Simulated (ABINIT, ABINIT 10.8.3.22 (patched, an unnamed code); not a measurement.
# BN (R3m): changed settings of a GW run in ABINIT

Aim: change inputs of a GW run on BN (R3m) and see what moves.

Calculated with ABINIT 10.8.3.22 (patched build); LDA and many-body steps on it, plane waves.

### Step 1. Set-up

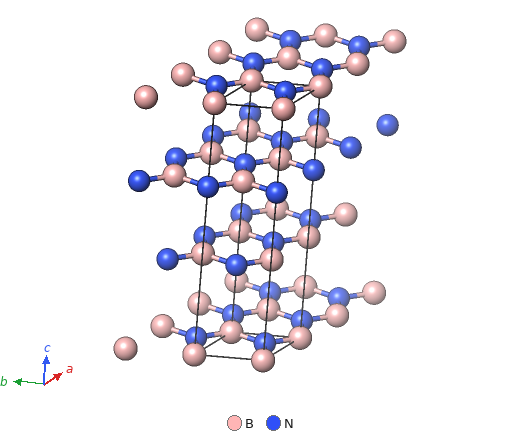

The starting structure, seen from a free direction (boron pink, nitrogen blue). 3×2×1 cells are drawn. This picture shows the conventional cell, with its axes. Bonds to atoms that aren't drawn are left out. Some periodic images of atoms are drawn too.

The cell and positions are those that the Materials Project relaxed with its own functionals (PBE, PBE+U or r2SCAN), kept fixed. This is not the form that BN usually takes at ambient conditions.

### Step 2. Screening, 6×6×6 mesh, 16 bands, screening to 114.3 eV

This step: ABINIT 10.8.3.22 (patched build); RPA screening on LDA, plane waves, norm-conserving pseudopotentials.

The RPA dielectric matrix is built and inverted for each q.

The input, run.abi:

```
acell 3*1.0 Angstrom
rprim 
  1.251121783212 0.722335498301 3.372934403305
  -1.251121783212 0.722335498301 3.372934403305
  -0.000000000000 -1.444670996678 3.372934403289
ntypat 2
znucl 5 7
natom 2
typat 1 2
xred 
  0.999671200000 0.999671200000 0.999671200000
  0.332761800000 0.332761800000 0.332761800000
pp_dirpath "pseudos"
pseudos "B.upf, N.upf"
ecut 36
ngkpt 6 6 6
nshiftk 1
shiftk 0 0 0
kptopt 1
chksymbreak 0
istwfk *1
occopt 1
irdwfk 1
optdriver 3
nband 16
ecuteps 4.2
inclvkb 2
awtr 1
symchi 1
indata_prefix "in"
outdata_prefix "out"
tmpdata_prefix "tmp"
```

The run is started by

```console
> abinit run.abi > log
```

Log:

```text
.Version 10.8.3.22 of ABINIT. v10.8.2 released Aug 2026.

 Symmetries : space group R3 m (#160); Bravais hR (rhombohedral)
[... echo of the input left out ...]
== DATASET  1 ==================================================================
-   mpi_nproc: 1, omp_nthreads: -1 (-1 if OMP is not activated)

--- !DatasetInfo
iteration_state: {dtset: 1, }
dimensions: {natom: 2, nkpt: 32, mband: 16, nsppol: 1, nspinor: 1, nspden: 1, mpw: 1289, }
cutoff_energies: {ecut:  36.0, pawecutdg:  -1.0, }
electrons: {nelect:   8.00000000E+00, charge:   0.00000000E+00, occopt:   1.00000000E+00, tsmear:   1.00000000E-02, }

 SCREENING: Calculation of the susceptibility and dielectric matrices

 Based on a program developped by R.W. Godby, V. Olevano, G. Onida, and L. Reining.
 Incorporated in ABINIT by V. Olevano, G.-M. Rignanese, and M. Torrent.
.Using double precision arithmetic ; gwpc =  8

[... cell and pseudopotentials left out ...]
--------------------------------------------------------------------------------

 ==== K-mesh for the wavefunctions ====
 Number of points in the irreducible wedge :    32
[... list of points left out ...]
 Together with  6 symmetry operations and time-reversal symmetry
 yields   216 points in the full Brillouin Zone.

 ==== Q-mesh for the screening function ====
 Number of points in the irreducible wedge :    32
[... list of points left out ...]
 Together with  6 symmetry operations and time-reversal symmetry
 yields   216 points in the full Brillouin Zone.

 setmesh: FFT mesh size selected  =    25x   25x   25
          total number of points  =        15625

 vcoul_init : cutoff-mode = AUXILIARY_FUNCTION
 q-points for optical limit:   1
     1)      0.000010    0.000020    0.000030

- screening: taking advantage of time-reversal symmetry
- Maximum band index for partially occupied states nbvw = 4
- Remaining bands to be divided among processors   nbcw = 12
- Number of bands treated by each node ~12

 Number of electrons calculated from density =    8.0000; Expected =    8.0000
 average of density, n =  0.064818
 r_s =    1.5443
 omega_plasma =   24.5586 [eV]

 calculating chi0 at frequencies [eV] :
  1    0.000000E+00    0.000000E+00
  2    0.000000E+00    2.455859E+01

--------------------------------------------------------------------------------
  q-point number  1        q = ( 0.000000, 0.000000, 0.000000) [r.l.u.]
--------------------------------------------------------------------------------
[... chi0 elements left out ...]
 For q-point:  0.000010 0.000020 0.000030
  dielectric constant =   3.8726
  dielectric constant without local fields =   4.2028

  Average fulfillment of the sum rule on Im[epsilon] for q-point    1 :     34.86  [%]
[... wings left out ...]
  q-point number  2        q = ( 0.166667, 0.000000, 0.000000) [r.l.u.]
--------------------------------------------------------------------------------
[... chi0 elements left out ...]
  Average fulfillment of the sum rule on Im[epsilon] for q-point    2 :     73.99  [%]

 [... 30 further q-points ...]
```

Run time: 41 s. Hardware: 1 MPI rank of Arm Neoverse V1, shared host; peak memory 0.2 GiB.

Numbers from this step:

```yaml
eps_infinity_with_local_fields_on_this_mesh_along_the_program_s_q_direction: 3.873
the_same_without_local_fields: 4.203
plasma_frequency: 24.56 eV
plane_waves_in_the_screening_matrix: 53
```

Local fields lower ε∞ by 8 %.

### Step 3. Base

The self-energy is evaluated for the states that the input lists, and the levels follow from it, in one-shot runs by the linearised quasiparticle equation.

This step: G0W0 on LDA, plane waves, norm-conserving pseudopotentials.

Edit run.abi of step 2 so:

```diff
@@ -23,8 +23,19 @@
 irdwfk 1
-optdriver 3
+optdriver 4
 nband 16
+gwcalctyp 0
+ecutsigx 36
+symsigma 1
+nkptgw 3
+kptgw 
+  -0.3333333333 0.3333333333 0.0000000000
+  0.5000000000 0.5000000000 0.0000000000
+  0.0000000000 0.0000000000 0.0000000000
+bdgw 
+  3 6
+  3 6
+  3 7
 ecuteps 4.2
-inclvkb 2
-awtr 1
-symchi 1
+irdscr 1
+ppmodel 1
 indata_prefix "in"
```

The run is started by

```console
> abinit run.abi > log
```

Log:

```text
.Version 10.8.3.22 of ABINIT. v10.8.2 released Aug 2026.

 Symmetries : space group R3 m (#160); Bravais hR (rhombohedral)
[... echo of the input left out ...]
== DATASET  1 ==================================================================
-   mpi_nproc: 1, omp_nthreads: -1 (-1 if OMP is not activated)

--- !DatasetInfo
iteration_state: {dtset: 1, }
dimensions: {natom: 2, nkpt: 32, mband: 16, nsppol: 1, nspinor: 1, nspden: 1, mpw: 1289, }
cutoff_energies: {ecut:  36.0, pawecutdg:  -1.0, }
electrons: {nelect:   8.00000000E+00, charge:   0.00000000E+00, occopt:   1.00000000E+00, tsmear:   1.00000000E-02, }

 SIGMA: Calculation of the GW corrections

 Based on a program developped by R.W. Godby, V. Olevano, G. Onida, and L. Reining.
 Incorporated in ABINIT by V. Olevano, G.-M. Rignanese, and M. Torrent.
.Using double precision arithmetic ; gwpc =  8

[... cell and pseudopotentials left out ...]
--------------------------------------------------------------------------------

 ==== K-mesh for the wavefunctions ====
 Number of points in the irreducible wedge :    32
[... list of points left out ...]
 Together with  6 symmetry operations and time-reversal symmetry
 yields   216 points in the full Brillouin Zone.

 ==== Q-mesh for screening function ====
 Number of points in the irreducible wedge :    32
[... list of points left out ...]
 Together with  6 symmetry operations and time-reversal symmetry
 yields   216 points in the full Brillouin Zone.

 vcoul_init : cutoff-mode = AUXILIARY_FUNCTION
 q-points for optical limit:   1
     1)      0.000010    0.000020    0.000030
 setmesh: FFT mesh size selected  =    40x   40x   40
          total number of points  =        64000

 Number of electrons calculated from density =    8.0000; Expected =    8.0000
 average of density, n =  0.064818
 r_s =    1.5443
 omega_plasma =   24.5586 [eV]

 === KS Band Gaps ===
  >>>> For spin  1
   Minimum direct gap =   4.5877 [eV], located at k-point      :  -0.3333  0.3333  0.0000
   Fundamental gap    =   4.1319 [eV], Top of valence bands at :  -0.3333  0.3333  0.0000
                                       Bottom of conduction at :   0.5000  0.5000  0.0000
 SIGMA fundamental parameters:
 PLASMON POLE MODEL  1
 number of plane-waves for SigmaX                 1259
 number of plane-waves for SigmaC and W             53
 number of plane-waves for wavefunctions          1259
 number of bands                                    16
 number of independent spin polarizations            1
 number of spinorial components                      1
 number of k-points in IBZ                          32
 number of q-points in IBZ                          32
 number of symmetry operations                       6
 number of k-points in BZ                          216
 number of q-points in BZ                          216
 number of frequencies for dSigma/dE                 9
 frequency step for dSigma/dE [eV]                0.25
 number of omega for Sigma on real axis              0
 max omega for Sigma on real axis  [eV]           0.00
 zcut for avoiding poles [eV]                     0.10

 EPSILON^-1 parameters (SCR file):
 dimension of the eps^-1 matrix on file             53
 dimension of the eps^-1 matrix used                53
 number of plane-waves for wavefunctions          1259
 number of bands                                    16
 number of q-points in IBZ                          32
 number of frequencies                               2
 number of real frequencies                          1
 number of imag frequencies                          1

 matrix elements of self-energy operator (all in [eV])

 Perturbative Calculation

--- !SelfEnergy_ee
iteration_state: {dtset: 1, }
kpoint     : [  -0.333,    0.333,    0.000, ]
spin       : 1
KS_gap     :    4.588
QP_gap     :    6.328
Delta_QP_KS:    1.740
data: !SigmaeeData |
     Band     E0 <VxcDFT>   SigX SigC(E0)      Z dSigC/dE  Sig(E)    E-E0       E
        3  -4.648 -15.963 -22.788   5.109   0.776  -0.289 -17.294  -1.331  -5.979
        4   2.395 -16.410 -19.886   3.147   0.806  -0.241 -16.675  -0.266   2.129
        5   6.983 -11.164  -5.695  -3.694   0.831  -0.204  -9.689   1.474   8.457
        6  14.468  -9.591  -3.736  -4.024   0.839  -0.192  -8.055   1.536  16.004

--- !SelfEnergy_ee
iteration_state: {dtset: 1, }
kpoint     : [   0.500,    0.500,    0.000, ]
spin       : 1
KS_gap     :    5.326
QP_gap     :    7.204
Delta_QP_KS:    1.878
data: !SigmaeeData |
     Band     E0 <VxcDFT>   SigX SigC(E0)      Z dSigC/dE  Sig(E)    E-E0       E
        3  -1.762 -17.243 -22.808   4.590   0.796  -0.256 -18.019  -0.776  -2.538
        4   1.201 -15.176 -19.036   3.254   0.805  -0.242 -15.664  -0.488   0.713
[...]
--- !SelfEnergy_ee
iteration_state: {dtset: 1, }
kpoint     : [   0.000,    0.000,    0.000, ]
spin       : 1
KS_gap     :    6.183
QP_gap     :    7.653
Delta_QP_KS:    1.470
data: !SigmaeeData |
     Band     E0 <VxcDFT>   SigX SigC(E0)      Z dSigC/dE  Sig(E)    E-E0       E
[...]
5   7.279  -8.999  -4.376  -3.485   0.852  -0.173  -8.029   0.971   8.249
        6  14.067 -14.384  -7.395  -3.878   0.835  -0.198 -11.787   2.597  16.664
        7  14.067 -14.384  -7.395  -3.878   0.835  -0.198 -11.787   2.597  16.664

== END DATASET(S) ==============================================================
================================================================================

 -outvars: echo values of variables after computation  --------
           etotal      0.0000000000E+00
            nband          16
             nkpt          32
          spgroup         160
 [... the other variables as echoed above ...]

 Calculation completed.
```

The job ended after 8.5 s (1 MPI rank; peak memory 0.26 GiB).

This step gave:

- G0W0 gap on the points computed: 5.788 eV
- starting gap on the mesh: 4.132 eV
- k of the valence top: -0.3333, 0.3333, 0
- k of the conduction bottom: 0.5, 0.5, 0
- Z at the valence top: 0.806
- Z at the conduction bottom: 0.838
- least direct G0W0 gap on the computed points: 6.328 eV

The gap on the mesh goes from 4.13 eV to 5.79 eV, a correction of +1.66 eV.

### Step 4. Smaller part of the screening matrix

Edit run.abi of step 3 so:

```diff
@@ -37,3 +37,3 @@
   3 7
-ecuteps 4.2
+ecuteps 2.1
 irdscr 1
```

The run is started by

```console
> abinit run.abi > log
```

Log:

```text
.Version 10.8.3.22 of ABINIT. v10.8.2 released Aug 2026.

 Symmetries : space group R3 m (#160); Bravais hR (rhombohedral)
[... echo of the input left out ...]
== DATASET  1 ==================================================================
-   mpi_nproc: 1, omp_nthreads: -1 (-1 if OMP is not activated)

--- !DatasetInfo
iteration_state: {dtset: 1, }
dimensions: {natom: 2, nkpt: 32, mband: 16, nsppol: 1, nspinor: 1, nspden: 1, mpw: 1289, }
cutoff_energies: {ecut:  36.0, pawecutdg:  -1.0, }
electrons: {nelect:   8.00000000E+00, charge:   0.00000000E+00, occopt:   1.00000000E+00, tsmear:   1.00000000E-02, }

 SIGMA: Calculation of the GW corrections

 Based on a program developped by R.W. Godby, V. Olevano, G. Onida, and L. Reining.
 Incorporated in ABINIT by V. Olevano, G.-M. Rignanese, and M. Torrent.
.Using double precision arithmetic ; gwpc =  8

[... cell and pseudopotentials left out ...]
--------------------------------------------------------------------------------

 ==== K-mesh for the wavefunctions ====
 Number of points in the irreducible wedge :    32
[... list of points left out ...]
 Together with  6 symmetry operations and time-reversal symmetry
 yields   216 points in the full Brillouin Zone.

 ==== Q-mesh for screening function ====
 Number of points in the irreducible wedge :    32
[... list of points left out ...]
 Together with  6 symmetry operations and time-reversal symmetry
 yields   216 points in the full Brillouin Zone.

 vcoul_init : cutoff-mode = AUXILIARY_FUNCTION
 q-points for optical limit:   1
     1)      0.000010    0.000020    0.000030
 setmesh: FFT mesh size selected  =    40x   40x   40
          total number of points  =        64000

 Number of electrons calculated from density =    8.0000; Expected =    8.0000
[...]
number of plane-waves for wavefunctions          1259
 number of bands                                    16
 number of q-points in IBZ                          32
 number of frequencies                               2
 number of real frequencies                          1
 number of imag frequencies                          1

 matrix elements of self-energy operator (all in [eV])

 Perturbative Calculation

--- !SelfEnergy_ee
iteration_state: {dtset: 1, }
kpoint     : [  -0.333,    0.333,    0.000, ]
spin       : 1
KS_gap     :    4.588
QP_gap     :    6.449
Delta_QP_KS:    1.861
data: !SigmaeeData |
     Band     E0 <VxcDFT>   SigX SigC(E0)      Z dSigC/dE  Sig(E)    E-E0       E
        3  -4.648 -15.963 -22.788   5.104   0.784  -0.275 -17.312  -1.349  -5.997
        4   2.395 -16.410 -19.886   3.077   0.816  -0.225 -16.736  -0.326   2.069
        5   6.983 -11.164  -5.695  -3.628   0.834  -0.199  -9.629   1.535   8.518
[...]
--- !SelfEnergy_ee
iteration_state: {dtset: 1, }
kpoint     : [   0.500,    0.500,    0.000, ]
spin       : 1
KS_gap     :    5.326
QP_gap     :    7.302
Delta_QP_KS:    1.977
data: !SigmaeeData |
     Band     E0 <VxcDFT>   SigX SigC(E0)      Z dSigC/dE  Sig(E)    E-E0       E
[...]
--- !SelfEnergy_ee
iteration_state: {dtset: 1, }
kpoint     : [   0.000,    0.000,    0.000, ]
spin       : 1
KS_gap     :    6.183
QP_gap     :    7.620
Delta_QP_KS:    1.437
data: !SigmaeeData |
     Band     E0 <VxcDFT>   SigX SigC(E0)      Z dSigC/dE  Sig(E)    E-E0       E
[...]
6  14.067 -14.384  -7.395  -3.842   0.838  -0.193 -11.746   2.638  16.705
        7  14.067 -14.384  -7.395  -3.842   0.838  -0.193 -11.746   2.638  16.705

== END DATASET(S) ==============================================================
================================================================================

 -outvars: echo values of variables after computation  --------
           etotal      0.0000000000E+00
            nband          16
             nkpt          32
          spgroup         160
 [... the other variables as echoed above ...]

 Calculation completed.
```

Run time: 7 s. Hardware: 1 MPI rank; peak memory 0.25 GiB.

This step gave:

```yaml
g0w0_gap_on_the_points_computed: 5.879 eV
starting_gap_on_the_mesh: 4.132 eV
k_of_the_valence_top: -0.3333, 0.3333, 0
k_of_the_conduction_bottom: 0.5, 0.5, 0
z_at_the_valence_top: 0.816
z_at_the_conduction_bottom: 0.841
least_direct_g0w0_gap_on_the_computed_points: 6.449 eV
```

### Step 5. The runs together

Times are wall times on 1 MPI rank of Arm Neoverse V1, shared host, good to a factor of about two. A run's time includes the screening step that it read.

```tsv
run	mesh	bands	screening cutoff (eV)	DFT gap (eV)	gap on the mesh (eV)	direct (eV)	ε∞ used	time
base	6×6×6	16	114.3	4.132	5.788	6.328	3.87	49 s
smaller part of the screening matrix	6×6×6	16	57.1	4.132	5.879	6.449	3.87	48 s
```

### Step 6. Outcome

* base: 5.788 eV
* smaller part of the screening matrix: 5.879 eV
* known limits: not at the basis limit

Smaller part of the screening matrix: +0.091 eV against base (keys changed: ecuteps). Bands and cutoff are finite, so the gap is not at the basis limit. The miss can reach some tenths of an eV and take either sign; the mesh is an error of its own. In the G0W0 runs levels were corrected at 3 k points alone, so a gap called «on the mesh» is the least over those, and an edge elsewhere would be missed. A denser mesh or path gives a starting gap of 4.08 eV: the GW mesh misses a band edge, so its gaps are not the fundamental one.

[Paths, hosts, dates, memory and timing lines, banners, echoed tables and standing remarks are left out of the program output.]

[Logs are printed without paths, hosts, clocks, repeated set-up lines and the standing remarks that a program may print on its own settings, such as how far it seeks lower states.]

[Runs of the session that timed out or met a known fault of the program may be left out.]

[Hosts, paths, dates, database ids (printed as entryN), source tags and the programs' standing remarks are cut or masked in the printed files.]

[G0W0 gaps are taken among the corrected bands and points alone; a level outside them can change the order at an edge.]

[Where the unnamed code stands beside ABINIT at settings called matched, ABINIT's density can come from a denser mesh and the files from another edition; pairs whose starting gaps differed by over 0.03 eV were left out, so agreement reads better than it is.]
